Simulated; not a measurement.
**Run report: C₃H₅AlO, molecular dynamics (part 1 of 2)**

The run: molecular dynamics of C₃H₅AlO. Method and program: RKS PBE-d3bj/def2-SVP.

The geometry comes from this level: PBE0-D4/def2-TZVP. Figures and captions count atoms from 1; the log counts them from 0 in places.

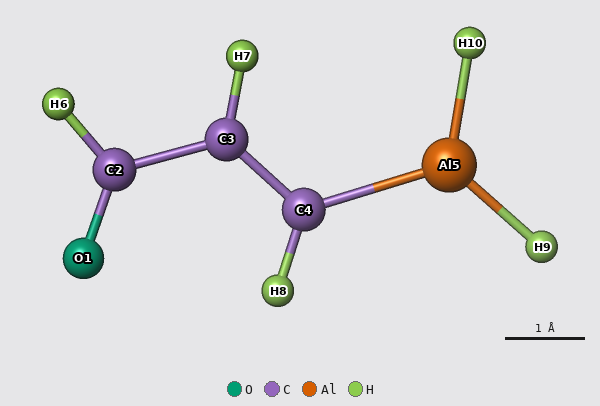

Figure 1. The input geometry (ball-and-stick view, seen on its broad side; atoms are numbered from 1 in the order of the input). Sticks mark near contacts.

## Input
```yaml
crystal:
  periodic: [false, false, false]
  atoms:
    - {symbol: O, position_ang: [-2.665130, 0.526806, 0.095227]}
    - {symbol: C, position_ang: [-1.743928, 0.728256, 0.843054]}
    - {symbol: C, position_ang: [-0.339624, 0.334839, 0.561696]}
    - {symbol: C, position_ang: [0.024081, -0.287801, -0.567964]}
    - {symbol: Al, position_ang: [1.883236, -0.778514, -0.878303]}
    - {symbol: H, position_ang: [-1.910098, 1.237446, 1.815104]}
    - {symbol: H, position_ang: [0.383818, 0.585531, 1.336941]}
    - {symbol: H, position_ang: [-0.793213, -0.482645, -1.264425]}
    - {symbol: H, position_ang: [2.332190, -1.515347, -2.206288]}
    - {symbol: H, position_ang: [2.911766, -0.399771, 0.268059]}
basis:
  gaussian: {orbitals: def2-SVP}
hamiltonian: {xc: {name: PBE}, dispersion: d3bj}
md: {timestep: 2 fs, n_steps: 20, ensemble: nvt_nose_hoover, temperature: 700, initial_velocities: maxwell_boltzmann, seed: 623}
```

Hardware: 2 threads of AMD EPYC, 23 GiB of memory available, shared host.

Command:
```bash
dft run in.yaml --threads 2 --pin off --events-out ev --progress --plain --max-ram 4352MiB
```

## The program's output
```
Functional definition: PBE
  name "PBE"
  cite "Perdew, Burke & Ernzerhof, Phys. Rev. Lett. 77, 3865 (1996) doi:10.1103/PhysRevLett.77.3865"
  parent pbe
  parameter kappa = 0.804
  parameter beta = 0.06672455060314922
  exchange = pbe_x(kappa = kappa, mu = beta*pi^2/3)
  correlation = pbe_c(beta = beta)
1100 factors; their error is unknown
mean field evaluation 1: about -11810.3984 eV, gradient 5.7e1 eV
mean field evaluation 2: about -11754.2185 eV, gradient 1.3e2 eV
mean field evaluation 4: about -11817.9857 eV, gradient 1.6e1 eV
mean field evaluation 8: about -11818.7514 eV, gradient 6.9e-1 eV
mean field evaluation 16: about -11818.6936 eV, gradient 1.4e-4 eV
mean field -11818.69356825 eV, -434.3289776351 hartree, gradient 3.7e-5 eV, S^2 0.000000; 0 other end points of the search recorded, 0 dependent functions left out
the calculation of the forces begins
reference -11818.69360649 eV, -434.3289790401 hartree; 22, 22 occupied and 77, 77 virtual orbitals, 1100 factors
md step     0: t =     0.00 fs  T =   700.0 K  F+E_penalty+E_count = -11818.88935839 eV  E_kin = 0.723856 eV  conserved = -11818.16550239 eV  (30 SCF iters)
these checks for a lower state are left out or cut short: starts, cluster_reference, orbital_swaps, neighbouring_geometries, increment
1100 factors; their error is unknown
mean field -11818.36905035 eV, -434.3170518220 hartree, gradient 8.1e-6 eV, S^2 0.000000; 0 other end points of the search recorded, 0 dependent functions left out
[... from here on the field's lines of each further geometry are left out, up to the last ...]
md step     1: t =     2.00 fs  T =   488.7 K  F+E_penalty+E_count = -11818.56532883 eV  E_kin = 0.505390 eV  conserved = -11818.05995364 eV  (32 SCF iters, 3 dispersion substeps)
md step     2: t =     4.00 fs  T =   428.7 K  F+E_penalty+E_count = -11818.57688365 eV  E_kin = 0.443264 eV  conserved = -11818.13375139 eV  (32 SCF iters, 3 dispersion substeps)
md step     3: t =     6.00 fs  T =   238.1 K  F+E_penalty+E_count = -11818.33364156 eV  E_kin = 0.246264 eV  conserved = -11818.08769847 eV  (32 SCF iters, 3 dispersion substeps)
md step     4: t =     8.00 fs  T =   221.1 K  F+E_penalty+E_count = -11818.31416616 eV  E_kin = 0.228602 eV  conserved = -11818.08614107 eV  (33 SCF iters, 3 dispersion substeps)
md step     5: t =    10.00 fs  T =   389.3 K  F+E_penalty+E_count = -11818.53698023 eV  E_kin = 0.402582 eV  conserved = -11818.13549188 eV  (32 SCF iters, 3 dispersion substeps)
md step     6: t =    12.00 fs  T =   325.0 K  F+E_penalty+E_count = -11818.40848470 eV  E_kin = 0.336027 eV  conserved = -11818.07428598 eV  (32 SCF iters, 3 dispersion substeps)
md step     7: t =    14.00 fs  T =   402.5 K  F+E_penalty+E_count = -11818.54695911 eV  E_kin = 0.416212 eV  conserved = -11818.13348659 eV  (32 SCF iters, 3 dispersion substeps)
md step     8: t =    16.00 fs  T =   381.1 K  F+E_penalty+E_count = -11818.50575206 eV  E_kin = 0.394040 eV  conserved = -11818.11557363 eV  (30 SCF iters, 3 dispersion substeps)
md step     9: t =    18.00 fs  T =   279.3 K  F+E_penalty+E_count = -11818.38047885 eV  E_kin = 0.288791 eV  conserved = -11818.09662220 eV  (32 SCF iters, 3 dispersion substeps)
md step    10: t =    20.00 fs  T =   323.3 K  F+E_penalty+E_count = -11818.44578698 eV  E_kin = 0.334316 eV  conserved = -11818.11753923 eV  (31 SCF iters, 3 dispersion substeps)
md step    11: t =    22.00 fs  T =   319.2 K  F+E_penalty+E_count = -11818.42036603 eV  E_kin = 0.330068 eV  conserved = -11818.09772206 eV  (32 SCF iters, 3 dispersion substeps)
md step    12: t =    24.00 fs  T =   451.9 K  F+E_penalty+E_count = -11818.59511934 eV  E_kin = 0.467250 eV  conserved = -11818.13709902 eV  (32 SCF iters, 3 dispersion substeps)
md step    13: t =    26.00 fs  T =   506.3 K  F+E_penalty+E_count = -11818.64541323 eV  E_kin = 0.523525 eV  conserved = -11818.13351324 eV  (32 SCF iters, 3 dispersion substeps)
md step    14: t =    28.00 fs  T =   361.0 K  F+E_penalty+E_count = -11818.46459290 eV  E_kin = 0.373253 eV  conserved = -11818.10524695 eV  (32 SCF iters, 3 dispersion substeps)
md step    15: t =    30.00 fs  T =   335.0 K  F+E_penalty+E_count = -11818.44250730 eV  E_kin = 0.346440 eV  conserved = -11818.11195307 eV  (32 SCF iters, 3 dispersion substeps)
md step    16: t =    32.00 fs  T =   367.7 K  F+E_penalty+E_count = -11818.48036603 eV  E_kin = 0.380189 eV  conserved = -11818.11822118 eV  (31 SCF iters, 3 dispersion substeps)
md step    17: t =    34.00 fs  T =   482.9 K  F+E_penalty+E_count = -11818.61480723 eV  E_kin = 0.499329 eV  conserved = -11818.13631569 eV  (32 SCF iters, 3 dispersion substeps)
md step    18: t =    36.00 fs  T =   494.4 K  F+E_penalty+E_count = -11818.61180696 eV  E_kin = 0.511226 eV  conserved = -11818.12477380 eV  (30 SCF iters, 3 dispersion substeps)
md step    19: t =    38.00 fs  T =   320.7 K  F+E_penalty+E_count = -11818.41272641 eV  E_kin = 0.331592 eV  conserved = -11818.10824404 eV  (32 SCF iters, 3 dispersion substeps)
the calculation of the forces begins
reference -11818.15281062 eV, -434.3091051584 hartree; 22, 22 occupied and 77, 77 virtual orbitals, 1100 factors
1100 factors; their error is unknown
mean field evaluation 192: about -11818.1528 eV, gradient 7.3e-2 eV
mean field -11818.15277239 eV, -434.3091037536 hartree, gradient 1.5e-5 eV, S^2 0.000000; 1 other end points of the search recorded, 0 dependent functions left out
the calculation of the forces begins
reference -11818.15281062 eV, -434.3091051584 hartree; 22, 22 occupied and 77, 77 virtual orbitals, 1100 factors
md step    20: t =    40.00 fs  T =   261.3 K  F+E_penalty+E_count = -11818.34993263 eV  E_kin = 0.270217 eV  conserved = -11818.10904882 eV  (31 SCF iters, 3 dispersion substeps)
```

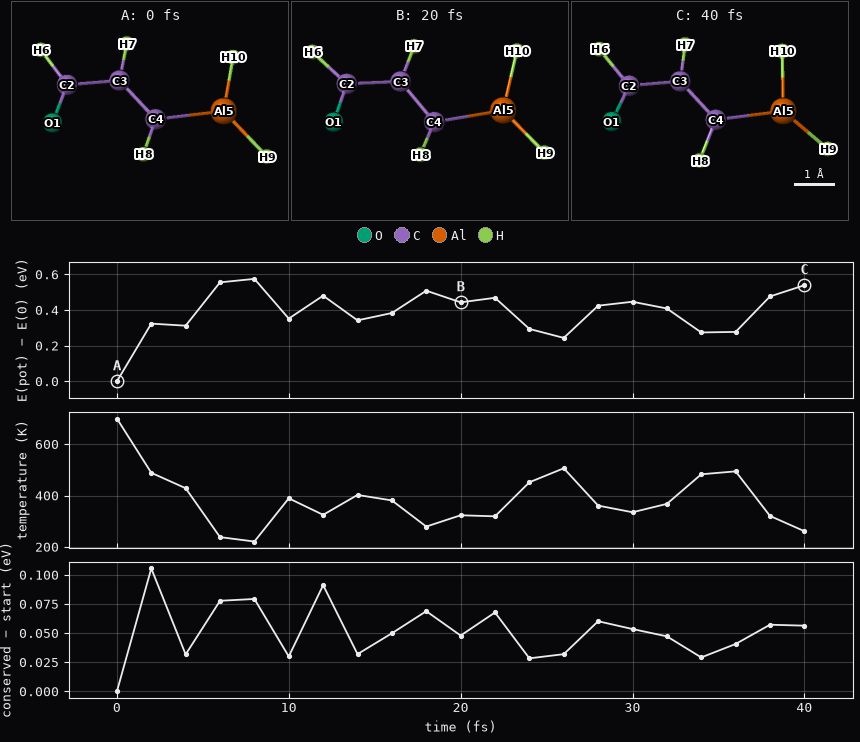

Figure 2. Frames of the molecular dynamics (ball-and-stick, seen at a tilt) above the curves, on which the letters mark them. The trajectory kept here has 21 frames over 40 fs. The temperature starts at 700 K, ranges from 221 to 700 K and averages 384 K over the second half. The potential energy ends 0.539 eV above its first value. The conserved quantity stays within 0.11 eV. After an unweighted best fit of the last frame on the first, the root-mean-square displacement is 0.13 Å.

```
Total energy: -11818.34997085 eV, -434.3163506635 hartree
Atom 0 at    -2.682809     0.519313     0.137452 Å, force    -0.298946    -0.503687    -1.302060 eV/Å
Atom 1 at    -1.693860     0.715955     0.805872 Å, force    -1.984157     1.480076     2.476326 eV/Å
Atom 2 at    -0.320132     0.333540     0.533759 Å, force    -0.208741     0.778788     1.028674 eV/Å
Atom 3 at     0.036907    -0.276814    -0.585081 Å, force    -1.010788    -0.514282    -3.399203 eV/Å
Atom 4 at     1.854132    -0.797984    -0.873028 Å, force     0.986758     1.235719     2.137259 eV/Å
Atom 5 at    -1.950002     1.244306     1.844148 Å, force     1.084032    -0.511902    -0.927696 eV/Å
Atom 6 at     0.372798     0.642224     1.312173 Å, force     0.587649    -0.287579     0.549104 eV/Å
Atom 7 at    -0.777167    -0.269747    -1.428976 Å, force     0.858092    -0.460528     1.434114 eV/Å
Atom 8 at     2.600540    -1.301415    -2.078926 Å, force     0.442339    -0.662600    -1.193108 eV/Å
Atom 9 at     2.756235    -0.218938     0.469470 Å, force    -0.456238    -0.554004    -0.803410 eV/Å
Dipole moment:     0.300386    -0.116538    -0.009939 e Å
```

## Trajectory as extended XYZ (Å, eV, eV/Å), 21 frames, from step=0 to step=20
```
10
Properties=species:S:1:pos:R:3:forces:R:3 step=0 time_fs=0.0 energy=-11818.88936 temperature=700.0
O    -2.6651    0.5268    0.0952   -1.0945  -0.2594  -0.9292
C    -1.7439    0.7283    0.8431    0.6913   0.0529   0.3618
C    -0.3396    0.3348    0.5617   -0.3179   0.3140   0.5205
C     0.0241   -0.2878   -0.5680    0.5825  -0.3815  -0.5597
Al    1.8832   -0.7785   -0.8783    0.0413  -0.0301  -0.0458
H    -1.9101    1.2374    1.8151   -0.0335   0.3086   0.6138
H     0.3838    0.5855    1.3369    0.4018   0.1441   0.4402
H    -0.7932   -0.4826   -1.2644   -0.4651  -0.1013  -0.3769
H     2.3322   -1.5153   -2.2063    0.0644  -0.0945  -0.1679
H     2.9118   -0.3998    0.2681    0.1298   0.0471   0.1432
10
Properties=species:S:1:pos:R:3:forces:R:3 step=1 time_fs=2.0 energy=-11818.56533 temperature=488.7
O    -2.6629    0.5212    0.0857   -0.1490   0.2236   0.4579
C    -1.7360    0.7332    0.8575    0.1730  -0.9996  -1.9782
C    -0.3455    0.3316    0.5696    0.1486   0.1286  -0.2531
C    -0.0007   -0.2945   -0.5869    3.5381   0.7082   2.6371
Al    1.8878   -0.7764   -0.8789   -0.1395   0.6196   1.4199
H    -1.8058    1.2271    1.8037   -0.7902   1.0194   1.7366
H     0.3768    0.6603    1.3379    0.2420  -0.2758   0.0325
H    -0.7478   -0.4471   -1.2534   -3.0770  -0.7311  -2.5174
H     2.2642   -1.5050   -2.1518    0.4437  -0.5883  -1.0550
H     2.9500   -0.4178    0.3393   -0.3897  -0.1047  -0.4803
10
Properties=species:S:1:pos:R:3:forces:R:3 step=2 time_fs=4.0 energy=-11818.57688 temperature=428.7
O    -2.6609    0.5161    0.0772    0.6443   0.6000   1.5528
C    -1.7276    0.7349    0.8655   -0.7059  -0.4994  -1.3691
C    -0.3509    0.3288    0.5767    0.7114   0.1498  -0.6104
C    -0.0141   -0.2989   -0.5974    1.0091   0.4953   0.6903
Al    1.8921   -0.7734   -0.8774   -0.1929   0.7727   1.9298
H    -1.7317    1.2557    1.8587   -1.0725   0.2816   0.1829
H     0.3791    0.7244    1.3402   -0.0928  -0.7233  -0.4453
H    -0.8202   -0.4395   -1.3388   -0.2233  -0.1963   0.1865
H     2.2131   -1.5172   -2.1377    0.5653  -0.7290  -1.2905
H     2.9733   -0.4398    0.3922   -0.6425  -0.1515  -0.8269
10
Properties=species:S:1:pos:R:3:forces:R:3 step=3 time_fs=6.0 energy=-11818.33364 temperature=238.1
O    -2.6575    0.5124    0.0725    1.0537   0.7953   2.1262
C    -1.7214    0.7351    0.8692   -1.2908   0.1210  -0.4623
C    -0.3540    0.3264    0.5819    0.8602   0.0641  -1.0997
C    -0.0242   -0.3017   -0.6057   -0.5372   0.4456  -0.4962
Al    1.8962   -0.7693   -0.8732   -0.1951   0.2872   1.2281
H    -1.6987    1.2952    1.9208   -1.1559  -0.4734  -1.2526
H     0.3779    0.7609    1.3253   -0.0749  -0.8797  -0.4512
H    -0.9012   -0.4395   -1.4171    1.5614   0.0665   1.8841
H     2.1837   -1.5574   -2.1730    0.4307  -0.3101  -0.5904
H     2.9720   -0.4677    0.4135   -0.6523  -0.1165  -0.8859
10
Properties=species:S:1:pos:R:3:forces:R:3 step=4 time_fs=8.0 energy=-11818.31417 temperature=221.1
O    -2.6514    0.5107    0.0729    0.9632   0.7939   2.1123
C    -1.7194    0.7356    0.8714   -1.3659   0.3059  -0.1919
C    -0.3543    0.3243    0.5835    0.4984  -0.2170  -1.7573
C    -0.0361   -0.3031   -0.6155   -0.4884   0.5703  -0.2795
Al    1.9000   -0.7648   -0.8672   -0.4129  -0.3662   0.0832
H    -1.7099    1.3165    1.9349   -1.0405  -0.6840  -1.5606
H     0.3737    0.7637    1.2932    0.3478  -0.6673   0.0274
H    -0.9224   -0.4369   -1.4233    1.6567   0.0463   1.9269
H     2.1708   -1.6094   -2.2310    0.2693   0.2380   0.2887
H     2.9457   -0.5000    0.4008   -0.4278  -0.0198  -0.6492
10
Properties=species:S:1:pos:R:3:forces:R:3 step=5 time_fs=10.0 energy=-11818.53698 temperature=389.3
O    -2.6431    0.5109    0.0784    0.3606   0.5867   1.4944
C    -1.7218    0.7371    0.8730   -0.8727   0.0976  -0.4114
C    -0.3530    0.3214    0.5795    0.0800  -0.4012  -2.0620
C    -0.0496   -0.3026   -0.6263    1.1689   0.8121   1.2302
Al    1.9032   -0.7608   -0.8611   -0.9651  -0.8518  -1.0234
H    -1.7610    1.3117    1.8892   -0.7734  -0.3655  -0.8446
H     0.3829    0.7410    1.2622    0.7080  -0.3674   0.4971
H    -0.8802   -0.4325   -1.3556    0.0699  -0.2263   0.3800
H     2.1681   -1.6523   -2.2779    0.1787   0.5900   0.8290
H     2.9029   -0.5331    0.3632    0.0451   0.1258  -0.0894
```

The run behind this (10 atoms in its input) took 27 s of wall time on 2 threads of AMD EPYC 7B13. The machine was shared, and the program was a development build.
